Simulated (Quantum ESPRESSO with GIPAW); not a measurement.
# NMR shielding of CaO under strain

CaO (space group P6₃/mmc, No. 194). Shieldings were computed by the GIPAW method with PBEsol in Quantum ESPRESSO, with the atoms kept at their places relative to the cell. The cell was strained equally along all axes, from −2.0 to 2.0 %. Lines are parabolas through the points.

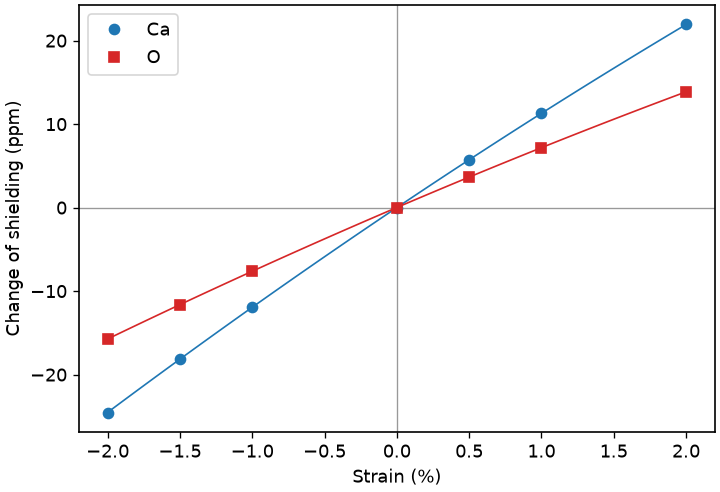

Ca moves more, by 11.6 ppm for 1 % of strain near zero. Its mean bond grows from 2.293 to 2.387 Å over the series, so a bond longer by 0.01 Å goes with 4.98 ppm of shielding. More shielding means a lower shift, so its line moves to the right in the spectrum as the crystal is stretched. Zero strain is the given cell, which needn't be this functional's own rest cell. CaO normally takes another structure (Fm3̄m).

Wall times in the study that this comes from, which may hold more runs than are used here (PBEsol, CaO, 4 atoms, k-mesh 7×7×5, cutoff 55 Ry), all on 4 MPI ranks of Arm Neoverse V1, shared host:

| program | run | runs | wall time |
| --- | --- | --- | --- |
| Quantum ESPRESSO's pw.x | SCF | 7 | 37 to 68 s each |
| Quantum ESPRESSO's gipaw.x | NMR shieldings | 7 | 3.4 to 3.9 min each |

Each time is that of one step. Some steps read the files of earlier runs, which need not all be listed here.

[This study's Quantum ESPRESSO runs used a patched development version (8.0dev).]
